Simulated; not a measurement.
## Single-point calculation, with input and output: Ga₂Pt

- system: Ga₂Pt (Fm-3m, 3 atoms in the cell)
- method: DFT PBE, scalar-relativistic, plane waves, PAW, no spin polarisation

The structure derives from an entry of the Crystallography Open Database. It belongs to a series of runs on one base structure; here: states of the whole zone by energy, transport at constant relaxation time. Figures and captions count atoms from 1; the log counts them from 0 in places.

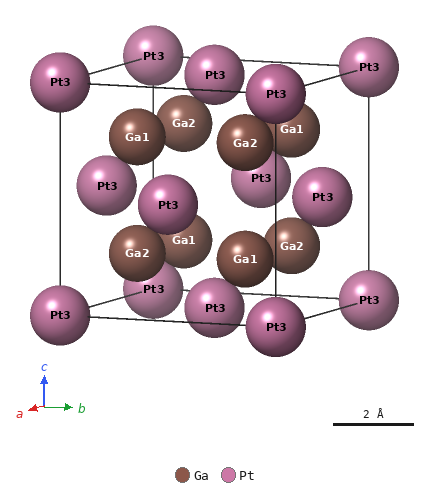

Figure 1. The structure as given in the input (spheres-only view of the cell 4 times as large as that of the calculation, set on its symmetry axes, seen slightly off an axis; atoms are numbered from 1 in the order of the input). An atom can appear more than once, as a periodic image.

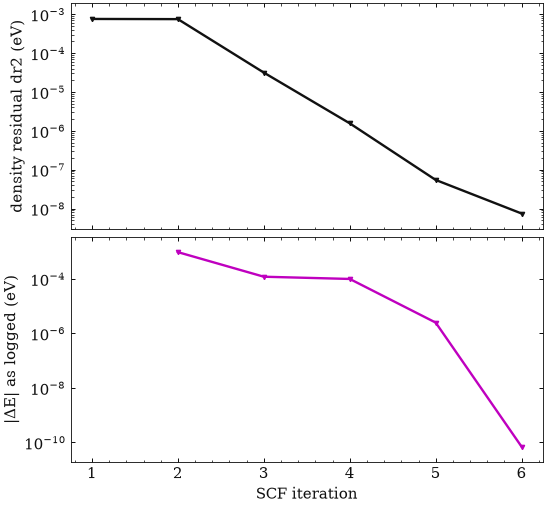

Figure 2. Convergence of the self-consistent field: density residual dr2 and size of the energy change against the SCF iteration. The residual falls at every step.

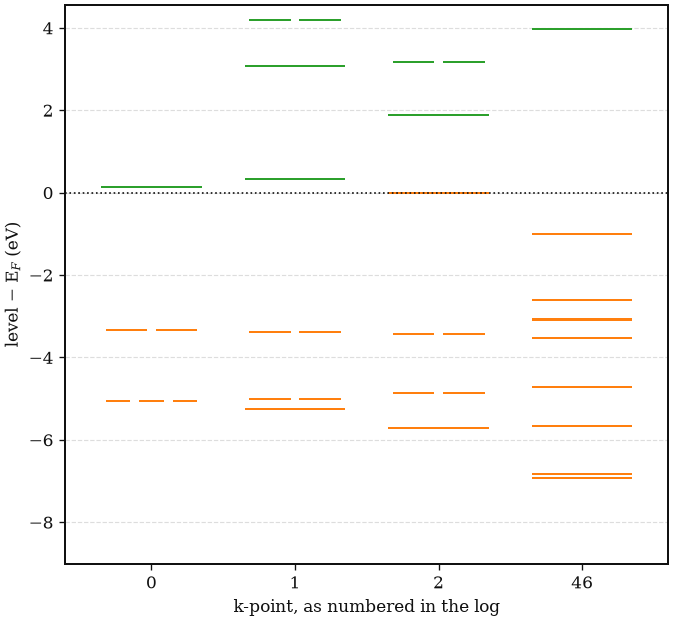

Figure 3. Kohn–Sham levels near the Fermi level (dotted) at the few k-points that the log prints; levels within 0.02 eV of each other stand side by side. The system is metallic on the full mesh.

These pictures come from the run below.

The input
```yaml
crystal:
  lattice:
    - [0.0, 2.9555006057, 2.9555006057]
    - [2.9555006057, 0.0, 2.9555006057]
    - [2.9555006057, 2.9555006057, 0.0]
  atoms:
    - { symbol: Ga, position: [0.25, 0.25, 0.25] }
    - { symbol: Ga, position: [0.75, 0.75, 0.75] }
    - { symbol: Pt, position: [0.0, 0.0, 0.0] }
basis:
  ecutwfc: 420
  ecutrho_ratio: 4
kpoints:
  mp_grid: { grid: [10, 10, 10] }
hamiltonian:
  xc: pbe
scf:
  occupations: { method: gaussian, width: 0.05 }
output:
  forces: true
  stress: true
  eigenvalues: true
  states_by_energy: { minimum_broadening: 0.05 }
```

Command:
```bash
dft run input.yaml --threads 4 --pin off --max-ram 9216MiB --backend cpu --events-out ev --progress --plain --runs-dir out
```

The program's output
```
Engine: dft, aarch64-unknown-linux-gnu
Pseudopotentials: kind: paw
Pseudopotential: Ga, paw, valence charge 13, recommended cutoff 420 eV (normal), Ga.paw
Pseudopotential: Pt, paw, valence charge 18, recommended cutoff 420 eV (normal), Pt.paw
Functional definition: PBE
  parameter kappa = 0.804
  parameter beta = 0.06672455060314922
  exchange = pbe_x(kappa = kappa, mu = beta*pi^2/3)
  correlation = pbe_c(beta = beta)
Crystal: 3 atoms, lattice volume = 51.633 Å³
Basis set: ecut = 420 eV, 965 PW (Γ), exchange–correlation on 60×60×60 points (8 copies of the dense FFT grid, shifted against one another)
Bands: 27, of which v1, the nominal top of the filled ones, is band 22 counted from 1 (21 counted from 0)
Symmetry: 48 space group operations
Space group: Fm-3m (ITA 225), of the structure as read, at distance tolerance 3.7e-5 Å
k-points: 47 of 1000
Non-local potential: Ga, projectors of the file, l = 0: 2, l = 1: 2, l = 2: 3, l = 3: 1
Non-local potential: Pt, projectors of the file, l = 0: 3, l = 1: 2, l = 2: 2, l = 3: 1
PAW form: soft (Blöchl's): semilocal exchange-correlation on the pseudo side does not see the compensation charge
PAW one-centre angular grid: Ga, 590 points (default); XC on 64 Gauss nodes
PAW one-centre angular grid: Pt, 590 points (default); XC on 64 Gauss nodes
Initial density: superposition of atomic densities (neutral atoms: chi_scale 0, normalization atom), corrected by the library's trained network
Initial wavefunctions: pseudopotential atomic-orbital guess
Functional: x = pbe(κ = 0.804, μ = 0.2195149727645171), c = pbe(β = 0.06672455060314922)
SCF iter   1: F=—  HF=-20090.727608 eV  |F-HF|=—  |Δ(HF+E_count)|=         —  Δρ=1.43e-3  dr2=7.56e-4  ethr=1.77e-3  ⟨swp⟩=5.8  Hψ=4994  notcnv=0
preconditioner: auto → none  [insulator: Δε(μ)=0.067 eV  Ē_g=14.907 eV  σ=0.050 eV  W_gap=0.58  n_scr=14 (ndim 8)  ℏωp=31.0 eV  f_vac=0.036  D(μ)=0.82/eV (n_scr^D=0)  ε∞_Penn≈5.3]
SCF iter   2: F=—  HF=-20090.728557 eV  |F-HF|=—  |Δ(HF+E_count)|=   9.49e-4  Δρ=1.10e-3  dr2=7.48e-4  ethr=1.72e-6  ⟨swp⟩=2.6  Hψ=2807  notcnv=0
SCF iter   3: F=—  HF=-20090.728438 eV  |F-HF|=—  |Δ(HF+E_count)|=   1.19e-4  Δρ=5.23e-4  dr2=3.15e-5  ethr=1.70e-6  ⟨swp⟩=2.0  Hψ=1523  notcnv=0
SCF iter   4: F=—  HF=-20090.728537 eV  |F-HF|=—  |Δ(HF+E_count)|=   9.86e-5  Δρ=8.76e-5  dr2=1.56e-6  ethr=7.16e-8  ⟨swp⟩=2.2  Hψ=1736  notcnv=0
iter 5 did not close the SCF: its close was put off for the readings that it lacked (scf_convergence_deferred on its scf_iter line)
SCF iter   5: F=-20090.728539 eV  HF=-20090.728539 eV  |F-HF|=1.66e-8  |Δ(HF+E_count)|=   2.47e-6  Δρ=1.47e-5  dr2=5.46e-8  ethr=3.56e-9  ⟨swp⟩=2.0  Hψ=2066  notcnv=0
SCF iter   6: F=-20090.728539 eV  HF=-20090.728539 eV  |F-HF|=5.64e-10  |Δ(HF+E_count)|=  6.91e-11  Δρ=6.00e-6  dr2=7.47e-9  ethr=1.24e-10  ⟨swp⟩=4.6  Hψ=5637  notcnv=0
SCF 1 converged in 6 iterations: F = -20090.728539 eV  dr2 = 7.47e-9
  greatest PAW one-centre occupation: 1.000 electrons in one spin orbital (limit 2), on the Pt atom at site 2 (counted from 0), in its partial waves of l = 0
NSCF: frozen V_eff on 8 k-points
SCF converged after 6 iterations
Free energy (F): -20090.728539 eV
Harris-Foulkes:  -20090.728539 eV  (|F-HF|=5.64e-10)
Internal energy: -20090.727507 eV  (E = F + TS)
E sigma→0 (E₀):  -20090.728023 eV
Entropy (-TS):   -0.001033 eV (-0.344 meV/atom)
Fermi energy:    13.871432 eV
--- Per-component energies (eV) ---
  E_band       = -272.953482
  E_kinetic    = 872.918927
  E_local      = -5575.838060  (includes V_loc(G=0)·N_el)
  E_nonlocal   = 1048.659654
  E_hartree    = 2458.327932
  E_xc         = -401.754375
  E_vxc        = -421.309420  (∫ρ·V_xc dr)
  E_paw        = -13433.165953  (= ΣΔE_a)
  E_vpaw       = -1114.039403  (= ΣTr[D̂ρ^β])
  E_aug_tail   = 0.000013  (compensation charges beyond the density's cutoff)
  E_ewald      = -5059.875645
  E_smearing   = -0.001033  (= −TS)
  E_closure    = -0.000000  (closes the sum)
  Σ components = -20090.728539   (vs F -20090.728539, Δ=0.00e0)
--- Forces (eV/Å), atoms counted from 1 ---
  atom   1  Ga     0.00000000    -0.00000000     0.00000000
  atom   2  Ga     0.00000000     0.00000000    -0.00000000
  atom   3  Pt    -0.00000000     0.00000000     0.00000000
  max |Σ_I F_I| component: 8.33e-17 eV/Å
--- Stress (GPa, compression-positive) ---
        6.256981       0.000000       0.000000
        0.000000       6.256981      -0.000000
        0.000000       0.000000       6.256981
  P = ⅓ Tr σ = 6.2570 GPa (62.570 kbar)
--- Band table (eV; the first three rows and the last of 47) ---
  k-point 0: bands = ["-84.8849", "-39.1379", "-39.1379", "-39.1379", "-1.1953", "-1.1953", "-1.0890", "-1.0890", "-1.0890", "-0.9177", "-0.9177", "-0.9177", "-0.7793", "-0.7793", "2.7129", "8.8074", "8.8074", "8.8074", "10.5268", "10.5268", "14.0050", "19.0819", "19.0819", "19.0819", "19.0844", "19.0844", "19.0844"]
  k-point 1: bands = ["-84.8849", "-39.1381", "-39.1379", "-39.1379", "-1.1849", "-1.1849", "-1.0919", "-1.0849", "-1.0849", "-0.9215", "-0.9215", "-0.9176", "-0.7901", "-0.7901", "2.8546", "8.6156", "8.8667", "8.8667", "10.4982", "10.4982", "14.2022", "16.9418", "18.0641", "18.0641", "19.6451", "19.7029", "19.7029"]
  k-point 2: bands = ["-84.8849", "-39.1388", "-39.1380", "-39.1380", "-1.1551", "-1.1551", "-1.0945", "-1.0730", "-1.0730", "-0.9329", "-0.9329", "-0.9229", "-0.8207", "-0.8207", "3.2705", "8.1632", "9.0169", "9.0169", "10.4474", "10.4474", "13.8588", "15.7667", "17.0416", "17.0416", "19.0141", "19.5859", "19.5859"]
  k-point 46: bands = ["-84.8849", "-39.1400", "-39.1395", "-39.1389", "-1.1114", "-1.1092", "-1.0889", "-1.0406", "-0.9995", "-0.9887", "-0.9818", "-0.9236", "-0.9170", "-0.8589", "6.9473", "7.0512", "8.2205", "9.1576", "10.3327", "10.7795", "10.8155", "11.2583", "12.8769", "17.8380", "19.8503", "20.1567", "22.3793"]
```

Key numbers

| quantity | value |
| --- | --- |
| outcome | converged |
| space group (tolerance 0.01 Å) | Fm-3m (225) |
| electrons treated | 44 |
| free energy | −20090.7285 eV |
| Fermi energy | 13.871 eV |
| gap on the k-point mesh | none (metallic) |
| pressure | 6.26 GPa |
| largest force (length of the vector) | under 0.001 eV/Å |
| hardware | 4 threads of Arm Neoverse V1, 24 GiB of memory available, shared host |
| wall time | 86 s (CPU time 5.6 min) |
| peak memory | 1.2 GiB |

Notes

Spin–orbit coupling is left out, which matters for Pt. The cell is under a pressure of 6.3 GPa at this level, so it is not at its equilibrium volume.
